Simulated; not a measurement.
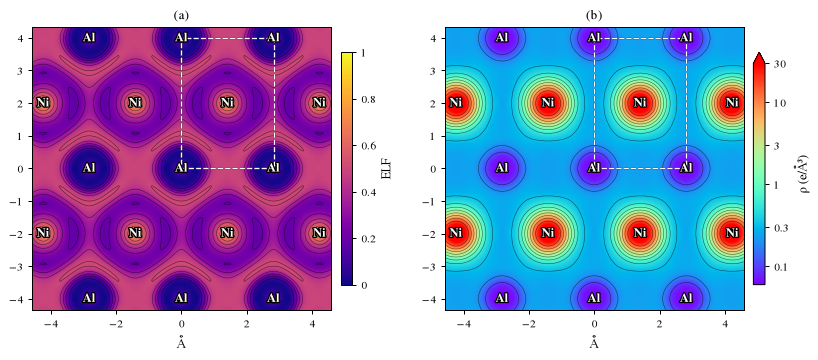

*AlNi. (a) electron localisation function; (b) valence pseudo-density on the (101) plane of the conventional cell.*

Space group Pm-3m; computed pressure about 2 GPa in this cell; computed without spin polarisation.

Method: DFT, LDA, PAW with the program's default frozen-core files, scalar-relativistic; relaxation of cell and atoms.

```cif
data_structure
_symmetry_space_group_name_H-M 'P 1'
_symmetry_Int_Tables_number 1
_cell_length_a 2.8225
_cell_length_b 2.8225
_cell_length_c 2.8225
_cell_angle_alpha 90.000
_cell_angle_beta 90.000
_cell_angle_gamma 90.000
_cell_volume 22.48
loop_
_atom_site_label
_atom_site_type_symbol
_atom_site_fract_x
_atom_site_fract_y
_atom_site_fract_z
_atom_site_occupancy
Al1 Al 0.00000 0.00000 0.00000 1
Ni1 Ni 0.50000 0.50000 0.50000 1
```

> Describe what can be read from this map.

- Atoms in the plane: Al and Ni.
- Al–Ni (2.44 Å): the density is about 0.33 e/Å³ at the midpoint; the ELF is about 0.40 at the midpoint.
- Between the atoms the lowest density in this plane is 0.23 e/Å³.
- The features right at Ni lie inside the PAW spheres, where the map follows smoothed inner orbitals and isn't to be read closely.

> Metal or insulator at this level of theory?

It is gapless in this calculation (a metal or semimetal).

Run time: the LDA relaxation behind this (2 atoms in its input) took 5 s (wall time) on one thread of AMD EPYC 9R45 (Zen 5), with a peak memory of 0.43 GiB. Command: `dft run input.yaml --threads 1 --pin off --max-ram 1228MiB --backend cpu --events-out ev --progress --plain --runs-dir out`. The host was shared, so the time is rough. The program was a development build.
